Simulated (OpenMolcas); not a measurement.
# Pd⁴⁺: multiconfigurational calculation

Pd⁴⁺. Computed at this level: state-averaged SS-CASPT2, IPEA shift 0.25, sigma2 shift 0.3 hartree, closed shells 4s 4p correlated, active space 6 electrons in the shell 4d, basis ANO-RCC-VTZP, DKH2 scalar Hamiltonian, spin-orbit coupling by RASSI with atomic mean-field integrals (OpenMolcas).

## Input
```
&GATEWAY
Coord
1

Pd 0.0 0.0 0.0
Basis=ANO-RCC-VTZP
Group=XYZ
NoMove
AngMom=0.0 0.0 0.0
AMFI
&SEWARD
&RASSCF
FileOrb=start.orb
Symmetry=1
Spin=5
nActEl=6 0 0
Inactive=9 9
Ras2=5 0
CIRoot=5 5 1
SDav=5
CIMx=300
Iter=120 100
PrWF=0.3
OrbListing=Nothing
MaxOrb=0
Atom
>>> COPY $Project.JobIph JOB001
&RASSCF
FileOrb=start.orb
Symmetry=1
Spin=3
nActEl=6 0 0
Inactive=9 9
Ras2=5 0
CIRoot=45 45 1
SDav=45
CIMx=300
Iter=120 100
PrWF=0.3
OrbListing=Nothing
MaxOrb=0
Atom
>>> COPY $Project.JobIph JOB002
&RASSCF
FileOrb=start.orb
Symmetry=1
Spin=1
nActEl=6 0 0
Inactive=9 9
Ras2=5 0
CIRoot=50 50 1
SDav=50
CIMx=300
Iter=120 100
PrWF=0.3
OrbListing=Nothing
MaxOrb=0
Atom
>>> COPY $Project.JobIph JOB003
&RASSI
NrOfJobIphs=3 5 45 50
1 2 3 4 5
1 2 3 4 5 6 7 8 9 10 11 12 13 14 15 16 17 18 19 20 21 22 23 24 25 26 27
28 29 30 31 32 33 34 35 36 37 38 39 40 41 42 43 44 45
1 2 3 4 5 6 7 8 9 10 11 12 13 14 15 16 17 18 19 20 21 22 23 24 25 26 27
28 29 30 31 32 33 34 35 36 37 38 39 40 41 42 43 44 45 46 47 48 49 50
IphNames
JOB001
JOB002
JOB003
EJob
SpinOrbit
DIPRint=1.0
SOCoupling=1000.0
Subsets=2
MEES
Property=10
'ANGMOM' 1 'ANGMOM' 2 'ANGMOM' 3 'MLTPL  1' 1 'MLTPL  1' 2 'MLTPL  1' 3
'AMFI' 1 'AMFI' 2 'AMFI' 3 'MLTPL  2' 6
SOProperty=3
'ANGMOM' 1 'ANGMOM' 2 'ANGMOM' 3
>>> COPY JOB001 $Project.JobIph
&CASPT2
Multistate=5 1 2 3 4 5
Frozen=8 6
IPEA=0.25
Sig2=0.3
MaxIter=60
WThr=0.0 0.3 0.05
PrWF=0.5
NoMix
>>> COPY JOB002 $Project.JobIph
&CASPT2
Multistate=45 1 2 3 4 5 6 7 8 9 10 11 12 13 14 15 16 17 18 19 20 21 22
23 24 25 26 27 28 29 30 31 32 33 34 35 36 37 38 39 40 41 42 43 44 45
Frozen=8 6
IPEA=0.25
Sig2=0.3
MaxIter=60
WThr=0.0 0.3 0.05
PrWF=0.5
NoMix
>>> COPY JOB003 $Project.JobIph
&CASPT2
Multistate=50 1 2 3 4 5 6 7 8 9 10 11 12 13 14 15 16 17 18 19 20 21 22
23 24 25 26 27 28 29 30 31 32 33 34 35 36 37 38 39 40 41 42 43 44 45 46
47 48 49 50
Frozen=8 6
IPEA=0.25
Sig2=0.3
MaxIter=60
WThr=0.0 0.3 0.05
PrWF=0.5
NoMix
```

The file start.orb holds starting orbitals from an earlier step. A driver script formed the levels outside the program, from RASSI's spin-orbit matrix and the CASPT2 energies (for multi-state variants, the effective Hamiltonian), averaged over the components of each term or state. The log and the time are those of the CASPT2 step.

Hardware: 1 CPU thread, shared host.

## Log (extracts)
```
--- CASPT2 ---
Orbital specifications:
      -----------------------

      Symmetry species                           1   2
                                                ag  au
      Frozen orbitals                            8   6
      Inactive orbitals                          1   3
      Active orbitals                            5   0
      Secondary orbitals                        22  23
      Deleted orbitals                           0   0
      Number of basis functions                 36  32
Type of calculation                        MS-CASPT2
      Fock operator                              state-specific
      IPEA shift                                 0.25
      Real shift                                 0.00
      Imaginary shift                            0.00
      Sigma^2 regularizer                        0.30
      The input orbitals will be transformed to quasi-canonical
Reference energy:       -5038.1878093463
      E2 (Non-variational):      -0.4060883027
      Shift correction:          -0.0000000033
      E2 (Variational):          -0.4060883060
      Total energy:           -5038.5938976523
      Residual norm:              0.0000000831
      Reference weight:           0.94373
      Contributions to the CASPT2 correlation energy
      Active & Virtual Only:         -0.1126480956
      One Inactive Excited:          -0.1997278162
      Two Inactive Excited:          -0.0937123910
Reference energy:       -5038.1878093463
      E2 (Non-variational):      -0.4060879116
      Shift correction:          -0.0000000032
      E2 (Variational):          -0.4060879148
      Total energy:           -5038.5938972611
      Residual norm:              0.0000000830
      Reference weight:           0.94373
      Contributions to the CASPT2 correlation energy
      Active & Virtual Only:         -0.1126476961
      One Inactive Excited:          -0.1997278261
      Two Inactive Excited:          -0.0937123893
::    CASPT2 Root  1     Total energy:  -5038.59389765
::    CASPT2 Root  2     Total energy:  -5038.59389726
::    CASPT2 Root  3     Total energy:  -5038.59389798
::    CASPT2 Root  4     Total energy:  -5038.59385651
::    CASPT2 Root  5     Total energy:  -5038.59388190
::    MS-CASPT2 Root  1     Total energy:  -5038.59390186
::    MS-CASPT2 Root  2     Total energy:  -5038.59389799
::    MS-CASPT2 Root  3     Total energy:  -5038.59389757
::    MS-CASPT2 Root  4     Total energy:  -5038.59387885
::    MS-CASPT2 Root  5     Total energy:  -5038.59385503
--- CASPT2 ---
Orbital specifications:
      -----------------------

      Symmetry species                           1   2
                                                ag  au
      Frozen orbitals                            8   6
      Inactive orbitals                          1   3
      Active orbitals                            5   0
      Secondary orbitals                        22  23
      Deleted orbitals                           0   0
      Number of basis functions                 36  32
Type of calculation                        MS-CASPT2
      Fock operator                              state-specific
      IPEA shift                                 0.25
      Real shift                                 0.00
      Imaginary shift                            0.00
      Sigma^2 regularizer                        0.30
      The input orbitals will be transformed to quasi-canonical
Reference energy:       -5038.0918952647
      E2 (Non-variational):      -0.4141264129
      Shift correction:           0.0000000787
      E2 (Variational):          -0.4141263342
      Total energy:           -5038.5060215989
      Residual norm:              0.0000009887
      Reference weight:           0.94232
      Contributions to the CASPT2 correlation energy
      Active & Virtual Only:         -0.1123327377
      One Inactive Excited:          -0.2125799403
      Two Inactive Excited:          -0.0892137348
Reference energy:       -5038.0918952647
      E2 (Non-variational):      -0.4141221868
      Shift correction:           0.0000000786
      E2 (Variational):          -0.4141221083
      Total energy:           -5038.5060173729
      Residual norm:              0.0000009913
      Reference weight:           0.94232
      Contributions to the CASPT2 correlation energy
      Active & Virtual Only:         -0.1123394668
      One Inactive Excited:          -0.2125541973
      Two Inactive Excited:          -0.0892285228
::    CASPT2 Root  1     Total energy:  -5038.50602160
::    CASPT2 Root  2     Total energy:  -5038.50601737
::    CASPT2 Root  3     Total energy:  -5038.50600536
::    CASPT2 Root  4     Total energy:  -5038.50601703
::    CASPT2 Root  5     Total energy:  -5038.50608614
::    CASPT2 Root  6     Total energy:  -5038.50602771
::    CASPT2 Root  7     Total energy:  -5038.50610936
::    CASPT2 Root  8     Total energy:  -5038.50592885
::    CASPT2 Root  9     Total energy:  -5038.50608394
::    CASPT2 Root 10     Total energy:  -5038.50595967
::    CASPT2 Root 11     Total energy:  -5038.50606051
::    CASPT2 Root 12     Total energy:  -5038.50221378
::    CASPT2 Root 13     Total energy:  -5038.50222909
::    CASPT2 Root 14     Total energy:  -5038.50221381
::    CASPT2 Root 15     Total energy:  -5038.49777462
::    CASPT2 Root 16     Total energy:  -5038.49770527
::    CASPT2 Root 17     Total energy:  -5038.49731248
::    CASPT2 Root 18     Total energy:  -5038.49762783
::    CASPT2 Root 19     Total energy:  -5038.49746789
::    CASPT2 Root 20     Total energy:  -5038.49738133
::    CASPT2 Root 21     Total energy:  -5038.49785765
::    CASPT2 Root 22     Total energy:  -5038.48852990
::    CASPT2 Root 23     Total energy:  -5038.48865501
::    CASPT2 Root 24     Total energy:  -5038.48866223
::    CASPT2 Root 25     Total energy:  -5038.48857237
::    CASPT2 Root 26     Total energy:  -5038.48866311
::    CASPT2 Root 27     Total energy:  -5038.48864665
::    CASPT2 Root 28     Total energy:  -5038.48871240
::    CASPT2 Root 29     Total energy:  -5038.48866545
::    CASPT2 Root 30     Total energy:  -5038.48885804
--- CASPT2 ---
Orbital specifications:
      -----------------------

      Symmetry species                           1   2
                                                ag  au
      Frozen orbitals                            8   6
      Inactive orbitals                          1   3
      Active orbitals                            5   0
      Secondary orbitals                        22  23
      Deleted orbitals                           0   0
      Number of basis functions                 36  32
Type of calculation                        MS-CASPT2
      Fock operator                              state-specific
      IPEA shift                                 0.25
      Real shift                                 0.00
      Imaginary shift                            0.00
      Sigma^2 regularizer                        0.30
      The input orbitals will be transformed to quasi-canonical
Reference energy:       -5038.0440227820
      E2 (Non-variational):      -0.4175318531
      Shift correction:           0.0000000670
      E2 (Variational):          -0.4175317861
      Total energy:           -5038.4615545681
      Residual norm:              0.0000008631
      Reference weight:           0.94161
      Contributions to the CASPT2 correlation energy
      Active & Virtual Only:         -0.1119639460
      One Inactive Excited:          -0.2184990056
      Two Inactive Excited:          -0.0870689015
Reference energy:       -5038.0440227820
      E2 (Non-variational):      -0.4172875996
      Shift correction:           0.0000000606
      E2 (Variational):          -0.4172875390
      Total energy:           -5038.4613103211
      Residual norm:              0.0000007499
      Reference weight:           0.94170
      Contributions to the CASPT2 correlation energy
      Active & Virtual Only:         -0.1119479068
      One Inactive Excited:          -0.2183442508
      Two Inactive Excited:          -0.0869954420
::    CASPT2 Root  1     Total energy:  -5038.46155457
::    CASPT2 Root  2     Total energy:  -5038.46131032
::    CASPT2 Root  3     Total energy:  -5038.46134235
::    CASPT2 Root  4     Total energy:  -5038.46169644
::    CASPT2 Root  5     Total energy:  -5038.46137129
::    CASPT2 Root  6     Total energy:  -5038.46151583
::    CASPT2 Root  7     Total energy:  -5038.46136484
::    CASPT2 Root  8     Total energy:  -5038.46154435
::    CASPT2 Root  9     Total energy:  -5038.46136228
::    CASPT2 Root 10     Total energy:  -5038.46145504
::    CASPT2 Root 11     Total energy:  -5038.46165609
::    CASPT2 Root 12     Total energy:  -5038.46139851
::    CASPT2 Root 13     Total energy:  -5038.46173968
::    CASPT2 Root 14     Total energy:  -5038.45534853
::    CASPT2 Root 15     Total energy:  -5038.45583530
::    CASPT2 Root 16     Total energy:  -5038.45672090
::    CASPT2 Root 17     Total energy:  -5038.45586343
::    CASPT2 Root 18     Total energy:  -5038.45515821
::    CASPT2 Root 19     Total energy:  -5038.45543087
::    CASPT2 Root 20     Total energy:  -5038.45640280
::    CASPT2 Root 21     Total energy:  -5038.45583000
::    CASPT2 Root 22     Total energy:  -5038.45483815
::    CASPT2 Root 23     Total energy:  -5038.43780717
::    CASPT2 Root 24     Total energy:  -5038.43374039
::    CASPT2 Root 25     Total energy:  -5038.43376960
::    CASPT2 Root 26     Total energy:  -5038.43372629
::    CASPT2 Root 27     Total energy:  -5038.43369637
::    CASPT2 Root 28     Total energy:  -5038.43377135
::    CASPT2 Root 29     Total energy:  -5038.41106641
::    CASPT2 Root 30     Total energy:  -5038.41100318
```

## Spin-orbit levels, grouped by J and assigned

| Configuration | Level | E (cm⁻¹) | LS purity (%) | Landé g |
| --- | --- | --- | --- | --- |
| 4d⁶ | ⁵D₄ | 0 | 98 | 1.495 |
| 4d⁶ | ⁵D₃ | 2,068 | 99 | 1.497 |
| 4d⁶ | ⁵D₂ | 3,150 | 97 | 1.498 |
| 4d⁶ | ⁵D₁ | 3,915 | 97 | 1.498 |
| 4d⁶ | ⁵D₀ | 4,270 | 97 | – |
| 4d⁶ | ³P₂ | 19,650 | 92 | 1.482 |
| 4d⁶ | J = 4 (even, mixed) | 19,720 | 38 | 1.016 |
| 4d⁶ | ³H₆ | 20,320 | 96 | 1.161 |
| 4d⁶ | ³H₅ | 20,600 | 75 | 1.075 |
| 4d⁶ | ³F₃ | 22,730 | 77 | 1.016 |
| 4d⁶ | J = 4 (even, mixed) | 23,070 | 51 | 1.022 |
| 4d⁶ | ³F₂ | 23,550 | 95 | 0.684 |
| 4d⁶ | ³P₁ | 25,380 | 90 | 1.434 |
| 4d⁶ | ³G₅ | 25,640 | 75 | 1.159 |
| 4d⁶ | ³P₀ | 26,160 | 79 | – |
| 4d⁶ | ³G₄ | 27,140 | 76 | 1.063 |
| 4d⁶ | ³G₃ | 27,640 | 77 | 0.826 |
| 4d⁶ | ³D₂ | 30,220 | 88 | 1.168 |
| 4d⁶ | ³D₁ | 30,720 | 93 | 0.574 |
| 4d⁶ | ³D₃ | 30,880 | 96 | 1.325 |
| 4d⁶ | ¹I₆ | 31,880 | 96 | 1.006 |
| 4d⁶ | ¹G₄ | 34,360 | 87 | 1.007 |
| 4d⁶ | ¹S₀ | 38,220 | 74 | – |
| 4d⁶ | ¹D₂ | 38,470 | 86 | 1.012 |
| 4d⁶ | ¹F₃ | 41,860 | 88 | 1.010 |
| 4d⁶ | ³P₀ | 46,880 | 90 | – |
| 4d⁶ | ³P₁ | 48,170 | 99 | 1.497 |
| 4d⁶ | ³F₄ | 50,210 | 96 | 1.240 |
| 4d⁶ | ³F₂ | 50,360 | 98 | 0.673 |
| 4d⁶ | ³F₃ | 51,500 | 88 | 1.078 |
| 4d⁶ | ³P₂ | 52,000 | 97 | 1.486 |
| 4d⁶ | ¹G₄ | 57,430 | 96 | 1.009 |
| 4d⁶ | ¹D₂ | 74,290 | 99 | 1.000 |
| 4d⁶ | ¹S₀ | 96,330 | 99 | – |

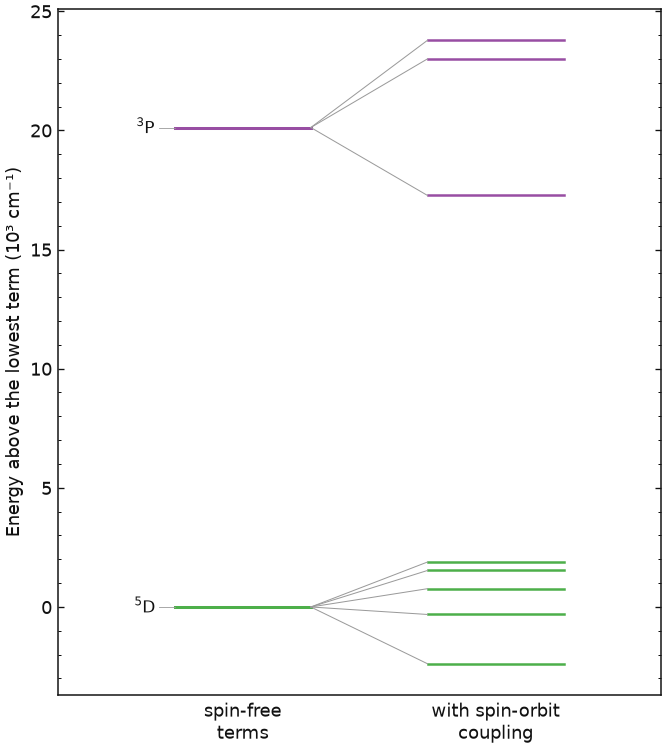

Terms of Pd⁴⁺ without and with spin-orbit coupling; the J values are left off. ⁵D (at 0) splits over 4,270 cm⁻¹ into J = 4, 3, 2, 1, 0 from the bottom up (inverted); ³P (at 20,100 cm⁻¹) splits over 6,510 cm⁻¹ into J = 2, 1, 0 from the bottom up (inverted). The ground level lies 2,380 cm⁻¹ below the lowest term.

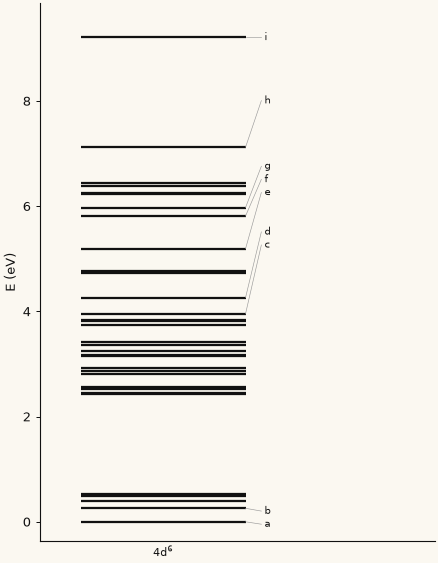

The lowest computed levels of Pd V (Pd⁴⁺), 9 of them lettered. a: 4d⁶ ⁵D₄ at 0; b: 4d⁶ ⁵D₃ at 0.256 eV; c: 4d⁶ ¹I₆ at 3.95 eV; d: 4d⁶ ¹G₄ at 4.26 eV; e: 4d⁶ ¹F₃ at 5.19 eV; f: 4d⁶ ³P₀ at 5.81 eV; g: 4d⁶ ³P₁ at 5.97 eV; h: 4d⁶ ¹G₄ at 7.12 eV; i: 4d⁶ ¹D₂ at 9.21 eV.

## Key numbers

| quantity | value |
| --- | --- |
| outcome | converged; degenerate states are split by up to 413 cm⁻¹ |
| lowest level | 4d⁶ ⁵D₄ |
| first excited level | 4d⁶ ⁵D₃, 2,068 cm⁻¹ |
| energy of the lowest spin-free term | −5038.59389 hartree |
| energy of the lowest spin-orbit level | −5038.60474 hartree |
| CASPT2 correlation energy | −0.4061 hartree |
| largest spread among components of a term | 413.2 cm⁻¹ |
| lowest reference weight | 0.930 |
| wall time | 24 s |

## Remarks

The components of ¹G, which symmetry makes degenerate, are split by 413 cm⁻¹ in CASPT2, and those of 7 more by over 50 cm⁻¹. This is an artefact; the levels of such states rest on averages and are uncertain by about as much. The run is of multi-state type; this report uses its single-state energies. To bear in mind: levels of higher terms that fall inside the range are not drawn; only configurations of the active space are included.
